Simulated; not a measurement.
# NMR shift of metallic B2W from a Zeeman field

Aim: the contact shift that conduction electrons give to the nuclei of B2W, and how far it is converged.

Program: an electronic-structure code. Level of theory: DFT, PBE, plane-wave PAW, default files (PAW set soft_2), collinear spin, scalar-relativistic. Results are calculated unless marked as measured.

**1. The starting structure**

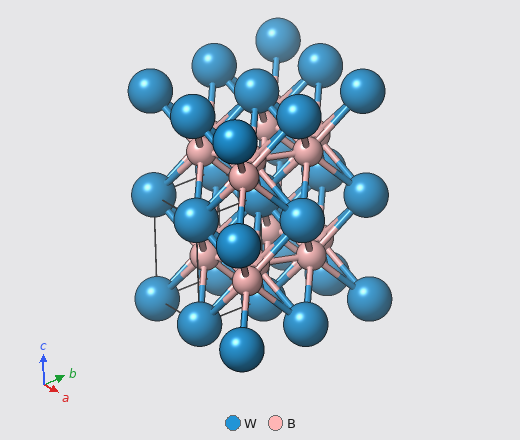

The starting structure, seen slightly off an axis (tungsten blue, boron pink). 2×2×2 cells are drawn. Some periodic images of atoms are drawn too.

The cell is an entry of the Crystallography Open Database; it need not be the form that is stable at ambient conditions.

**2. Applying a field to the spins**

A field acting on the spins alone polarises the electrons at the Fermi level, and through exchange the cores. The spin density that this leaves at a nucleus gives the contact field (2μ₀/3) μB ρ_s, and its ratio to B is the isotropic contact shift K; the spin-dipolar anisotropy is not included. The field, 300 T, is far above laboratory fields so that the moment stands clear of numerical noise; it splits the spins by 35 meV, against a smearing of 100 meV. The net moment comes from states near the Fermi level, so the mesh must be dense.

Input file input.yaml:

```yaml
crystal:
  lattice:
    - [3.02, 0.0, 0.0]
    - [-1.51, 2.6153967194, 0.0]
    - [0.0, 0.0, 3.05]
  atoms:
    - { symbol: W, position: [0.0, 0.0, 0.0] }
    - { symbol: B, position: [0.6666666667, 0.3333333333, 0.5] }
    - { symbol: B, position: [0.3333333333, 0.6666666667, 0.5] }
kpoints:
  mp_grid: { grid: [17, 17, 14] }
scf:
  lower_state_search: "off"
  occupations: { method: fermi_dirac, width: 0.1 }
  convergence: { dr2_threshold: 1.0e-10 }
hamiltonian:
  xc: pbe
output:
  efg: { contact_densities: true, quadrupole_moments_barn: { B: 0.04059 } }
  forces: false
  dos: { de: 0.02 }
  write_density: true
  write_potential: true
  elf: true
  volumetric_format: npy
magnetization:
  spin_polarized: true
  magnetic_field: 300
```

Run with:

```console
$ dft run input.yaml --threads 4 --pin off --max-ram 8192MiB --backend cpu --events-out ev --progress --plain --runs-dir out
```

Numbers of over 12 decimals in the logs are rounded to 6 here.

The log of the run:

```text
[a pick of lines, long numbers rounded; other set-up, energy and force rows are left out]
Functional definition: PBE
Basis set: ecut = 420 eV, 467 PW (Γ)
Symmetry: 24 space group operations
k-points: 264 of 4046
SCF iter   1: F=—  HF=-10698.625914 eV  |F-HF|=—  |Δ(HF+E_count)|=         —  Δρ=6.43e-2 (↑6.41e-2 ↓6.43e-2)  dr2=7.02e0  dr2_m=3.54e-5  M=0.017 μB ∫|m|=0.017 μB  β_m=1.00  ethr=3.10e-3  ⟨swp⟩=5.3  Hψ=44688  notcnv=0  defer=19
preconditioner: auto → none  [metal: Δε(μ)=0.007 eV  Ē_g=12.678 eV  σ=0.100 eV  W_gap=0.02  n_scr=8 (ndim 8)  ℏωp=26.2 eV  f_vac=0.000  D(μ)=0.98/eV (n_scr^D=8)  sad-step TF]
SCF iter   2: F=—  HF=-10697.321960 eV  |F-HF|=—  |Δ(HF+E_count)|=    1.30e0  Δρ=3.98e-2 (↑3.97e-2 ↓3.98e-2)  dr2=2.66e0  dr2_m=3.51e-6  M=0.021 μB ∫|m|=0.021 μB  β_m=1.00  ethr=3.10e-3  ⟨swp⟩=2.4  Hψ=16945  notcnv=0  defer=208
SCF iter   3: F=—  HF=-10695.556783 eV  |F-HF|=—  |Δ(HF+E_count)|=    1.77e0  Δρ=4.10e-2 (↑4.10e-2 ↓3.65e-2)  dr2=3.26e-2  dr2_m=3.21e-1  M=1.485 μB ∫|m|=1.485 μB  ethr=3.10e-3  ⟨swp⟩=3.2  Hψ=16505  notcnv=0  defer=208
SCF iter   4: F=—  HF=-10696.403135 eV  |F-HF|=—  |Δ(HF+E_count)|=         —  Δρ=3.03e-2 (↑2.76e-2 ↓3.03e-2)  dr2=2.66e-2  dr2_m=1.74e-1  M=0.378 μB ∫|m|=0.378 μB  β_m=0.30  ethr=1.63e-4  ⟨swp⟩=2.5  Hψ=20339  notcnv=0  defer=288
SCF iter   5: F=—  HF=-10696.470152 eV  |F-HF|=—  |Δ(HF+E_count)|=   6.70e-2  Δρ=2.28e-2 (↑2.19e-2 ↓2.28e-2)  dr2=9.72e-3  dr2_m=1.06e-1  M=0.296 μB ∫|m|=0.296 μB  β_m=0.30  ethr=1.33e-4  ⟨swp⟩=1.0  Hψ=8368  notcnv=0  defer=288
SCF iter   6: F=—  HF=-10696.514067 eV  |F-HF|=—  |Δ(HF+E_count)|=   4.39e-2  Δρ=1.70e-2 (↑1.70e-2 ↓1.70e-2)  dr2=5.50e-4  dr2_m=6.38e-2  M=0.233 μB ∫|m|=0.233 μB  β_m=0.30  ethr=4.86e-5  ⟨swp⟩=2.2  Hψ=11778  notcnv=0  defer=288
SCF iter   7: F=—  HF=-10696.539231 eV  |F-HF|=—  |Δ(HF+E_count)|=   2.52e-2  Δρ=1.33e-2 (↑1.33e-2 ↓1.32e-2)  dr2=8.97e-5  dr2_m=3.85e-2  M=0.186 μB ∫|m|=0.186 μB  β_m=0.30  ethr=2.75e-6  ⟨swp⟩=2.2  Hψ=13073  notcnv=0  defer=288
SCF iter   8: F=—  HF=-10696.554274 eV  |F-HF|=—  |Δ(HF+E_count)|=   1.50e-2  Δρ=1.03e-2 (↑1.03e-2 ↓1.03e-2)  dr2=5.42e-6  dr2_m=2.33e-2  M=0.149 μB ∫|m|=0.149 μB  β_m=0.30  ethr=4.48e-7  ⟨swp⟩=2.0  Hψ=13672  notcnv=0  defer=288
SCF iter   9: F=—  HF=-10696.563395 eV  |F-HF|=—  |Δ(HF+E_count)|=   9.12e-3  Δρ=7.99e-3 (↑7.99e-3 ↓7.98e-3)  dr2=2.76e-6  dr2_m=1.41e-2  M=0.121 μB ∫|m|=0.121 μB  β_m=0.62  ethr=2.71e-8  ⟨swp⟩=3.6  Hψ=18030  notcnv=0  defer=288
SCF iter  10: F=—  HF=-10696.577715 eV  |F-HF|=—  |Δ(HF+E_count)|=   1.43e-2  Δρ=5.95e-4 (↑4.90e-4 ↓5.95e-4)  dr2=1.37e-5  dr2_m=6.38e-5  M=0.030 μB ∫|m|=0.030 μB  β_m=0.82  ethr=1.38e-8  ⟨swp⟩=4.0  Hψ=21139  notcnv=0  defer=288
SCF iter  11: F=—  HF=-10696.577777 eV  |F-HF|=—  |Δ(HF+E_count)|=         —  Δρ=5.49e-4 (↑4.27e-4 ↓5.49e-4)  dr2=4.71e-5  dr2_m=4.73e-5  M=0.018 μB ∫|m|=0.018 μB  β_m=0.82  ethr=1.38e-8  ⟨swp⟩=6.0  Hψ=35865  notcnv=0  defer=6
SCF iter  12: F=—  HF=-10696.577842 eV  |F-HF|=—  |Δ(HF+E_count)|=   6.53e-5  Δρ=3.91e-4 (↑3.91e-4 ↓2.59e-4)  dr2=1.34e-4  dr2_m=7.02e-6  M=0.022 μB ∫|m|=0.022 μB  β_m=0.67  ethr=1.38e-8  ⟨swp⟩=2.1  Hψ=18414  notcnv=0  defer=6
SCF iter  13: F=—  HF=-10696.577811 eV  |F-HF|=—  |Δ(HF+E_count)|=   3.15e-5  Δρ=2.08e-4 (↑1.41e-4 ↓2.08e-4)  dr2=1.31e-5  dr2_m=5.29e-6  M=0.022 μB ∫|m|=0.022 μB  β_m=0.68  ethr=1.38e-8  ⟨swp⟩=3.1  Hψ=16269  notcnv=0  defer=6
SCF iter  14: F=—  HF=-10696.577812 eV  |F-HF|=—  |Δ(HF+E_count)|=   1.56e-6  Δρ=5.27e-5 (↑3.44e-5 ↓5.27e-5)  dr2=6.81e-7  dr2_m=3.51e-7  M=0.023 μB ∫|m|=0.023 μB  β_m=0.84  ethr=1.38e-8  ⟨swp⟩=2.0  Hψ=12357  notcnv=0  defer=6
SCF iter  15: F=—  HF=-10696.577813 eV  |F-HF|=—  |Δ(HF+E_count)|=   1.28e-6  Δρ=6.44e-6 (↑3.86e-6 ↓6.44e-6)  dr2=8.94e-9  dr2_m=5.04e-9  M=0.024 μB ∫|m|=0.024 μB  β_m=0.85  ethr=3.41e-9  ⟨swp⟩=2.3  Hψ=12346  notcnv=0  defer=6
SCF iter  16: F=-10696.577813 eV  HF=-10696.577813 eV  |F-HF|=4.00e-11  |Δ(HF+E_count)|=   4.27e-9  Δρ=4.43e-7 (↑3.83e-7 ↓4.43e-7)  dr2=7.05e-11  dr2_m=2.26e-11  M=0.024 μB ∫|m|=0.024 μB  β_m=0.79  ethr=1.00e-12  ⟨swp⟩=2.7  Hψ=29687  notcnv=0
SCF iter  17: F=-10696.577813 eV  HF=-10696.577813 eV  |F-HF|=3.64e-12  |Δ(HF+E_count)|=  7.28e-12  Δρ=8.06e-8 (↑5.77e-8 ↓8.06e-8)  dr2=9.20e-13  dr2_m=6.91e-13  M=0.024 μB ∫|m|=0.024 μB  β_m=0.83  ethr=1.00e-12  ⟨swp⟩=1.0  Hψ=22392  notcnv=0
SCF iter  18: F=-10696.577813 eV  HF=-10696.577813 eV  |F-HF|=3.64e-12  |Δ(HF+E_count)|=  1.82e-12  Δρ=2.23e-8 (↑1.47e-8 ↓2.23e-8)  dr2=1.59e-13  dr2_m=5.09e-14  M=0.024 μB ∫|m|=0.024 μB  ethr=1.00e-12  ⟨swp⟩=1.0  Hψ=18860  notcnv=0
SCF converged after 18 iterations
Magnetization: 0.0239 μB (10.0119 up, 9.9881 down)
Absolute magnetization: 0.0239 μB (∫|ρ↑−ρ↓|, with the PAW one-centre terms)
Per-site moments (μB) at R_I (Å): [(0.010945, 0.955519), (0.00170165, 0.719234), (0.00170165, 0.719234)]
Free energy (F): -10696.577813 eV
Fermi energy:    22.925718 eV
--- PAW observables at the nuclei: V_zz in 10²¹ V/m², potentials from the cell's mean, atoms counted from 1 ---
  atom   1  W  V_zz =    +2.753410   η = 0.0000   by run symmetry: allowed
            electrostatic potential = -14818.990594 V   contact ρ = 8821924.504361 e/Å³   contact ρ_s (e/Å³): all electrons +0.008460, valence +0.007912
  atom   2  B  V_zz =    +0.033182   η = 0.0000   by run symmetry: allowed   C_q = +0.0326 MHz
            electrostatic potential = -341.652734 V   contact ρ = 485.790159 e/Å³   contact ρ_s (e/Å³): all electrons +0.007413, valence +0.008489
  atom   3  B  V_zz =    +0.033182   η = 0.0000   by run symmetry: allowed   C_q = +0.0326 MHz
            electrostatic potential = -341.652734 V   contact ρ = 485.790159 e/Å³   contact ρ_s (e/Å³): all electrons +0.007413, valence +0.008489
--- Band table (eV; the first three rows and the last of 528) ---
  k-point 0 ↑: bands = ["-52.2125", "-16.5918", "-16.3292", "-16.3292", "6.0907", "16.5832", "16.5832", "16.6877", "19.1282", "23.2747", "23.2747", "26.2376", "26.2376", "26.3525", "26.3525", "26.5631"]
  k-point 1 ↑: bands = ["-52.2117", "-16.6140", "-16.3272", "-16.3272", "6.1977", "16.4211", "16.6562", "16.6562", "19.3349", "22.7623", "22.7623", "25.9773", "25.9773", "26.5427", "27.0256", "27.0256"]
  k-point 2 ↑: bands = ["-52.2093", "-16.6759", "-16.3217", "-16.3217", "6.5108", "15.7507", "16.8744", "16.8744", "19.8634", "21.8252", "21.8252", "25.2770", "25.2770", "26.4859", "28.4381", "28.4381"]
  k-point 263 ↓: bands = ["-52.1124", "-16.8375", "-16.6859", "-16.6130", "10.7394", "11.2995", "15.4733", "16.5418", "16.8395", "24.7568", "26.5613", "27.3426", "27.5799", "28.2070", "28.3758", "31.7840"]
```

It took 13 s on 4 threads of Arm Neoverse N1, shared host; peak memory 0.48 GiB; 46 s of CPU time.

The moment is 0.0239 μB a cell, a spin susceptibility of 14.8 × 10⁻⁶ emu per mole of atoms. With 7.769 T for 1 e/Å³:

```tsv
site	nucleus	contact shift (ppm)	from valence states	rest (mostly cores)
W	183W	219	205	14
B	11B	192	220	-28
```

The split depends on the files: semicore shells that they treat as valence count in the first part.

**3. Is the response linear?**

The shift is a ratio that holds only while the moment grows in step with the field, so the field is doubled.

input.yaml: that of step 2 with these lines changed.

```diff
@@ -20,9 +20,4 @@
   forces: false
-  dos: { de: 0.02 }
-  write_density: true
-  write_potential: true
-  elf: true
-  volumetric_format: npy
 magnetization:
   spin_polarized: true
-  magnetic_field: 300
+  magnetic_field: 600
```

The log of the run:

```text
[a pick of lines, long numbers rounded; other set-up, energy and force rows are left out]
[...]
Basis set: ecut = 420 eV, 467 PW (Γ)
Symmetry: 24 space group operations
k-points: 264 of 4046
[...]
SCF converged after 18 iterations
Magnetization: 0.0478 μB (10.0239 up, 9.9761 down)
Absolute magnetization: 0.0478 μB (∫|ρ↑−ρ↓|, with the PAW one-centre terms)
Per-site moments (μB) at R_I (Å): [(0.021921, 0.955519), (0.00341259, 0.719234), (0.00341259, 0.719234)]
Free energy (F): -10696.578436 eV
Fermi energy:    22.925735 eV
[...]
atom   1  W  V_zz =    +2.755345   η = 0.0000   by run symmetry: allowed
[...]
atom   2  B  V_zz =    +0.033593   η = 0.0000   by run symmetry: allowed   C_q = +0.0330 MHz
[...]
atom   3  B  V_zz =    +0.033593   η = 0.0000   by run symmetry: allowed   C_q = +0.0330 MHz
[...]
```

It took 12 s on 4 threads; peak memory 0.47 GiB; 41 s of CPU time.

The moment goes from 0.0239 to 0.0478 μB, a factor of 2.00, and the shift of W from 219 to 219 ppm. The response is linear on all sites, to 3 % of the larger of shift and valence part or 3 ppm; the largest move is +1 ppm, on B.

**4. How settled the numbers are**

Each row names what differs in the settings from the first run, the PAW files staying the same unless named (PBE, default files (PAW set soft_2), mesh 17×17×14, fermi dirac smearing of 0.1 eV, cutoff 420 eV, 300 T). Shifts in ppm; times on 4 threads of Arm Neoverse N1, shared host.

```tsv
run	time	χ_s (10⁻⁶ emu/mol)	W	B
first run	13 s	14.8	219	192
mesh 6×6×5	2.9 s	10.9	723	256
LDA	12 s	14.4	629	173
fermi dirac 0.15 eV	11 s	15.6	79	198
mesh 14×14×11	7.2 s	17.8	238	236
```

**5. Results**

* 183W contact shift: 219 ppm
* 11B contact shift: 192 ppm
* spin susceptibility: 14.8 × 10⁻⁶ emu per mole of atoms

The spin part of the Knight shift is 219 ppm on W and 192 ppm on B in the first run. For its size, with shifts under 60 ppm counted as 60, W moves most with the settings. Widening the smearing to 0.15 eV changes the shift of W by -64 %. No row of the table has a finer mesh on this cell, so the value may still hold a sampling error; the coarser mesh 14×14×11 differs by +8 % on W. Another functional changes the shift of W by +187 % (LDA). Over the rows of this table on the first cell the shift spans 79 to 723 ppm on W and 173 to 256 ppm on B. The orbital shift is left out; on d- and f-block metals such as W it can be large. Spin-orbit coupling is missing.

[Logs are printed without paths, hosts, clocks, repeated set-up lines and the standing remarks that a program may print on its own settings, such as how far it seeks lower states.]

[Hosts, paths, dates, database ids (printed as entryN), source tags and the programs' standing remarks are cut or masked in the printed files.]
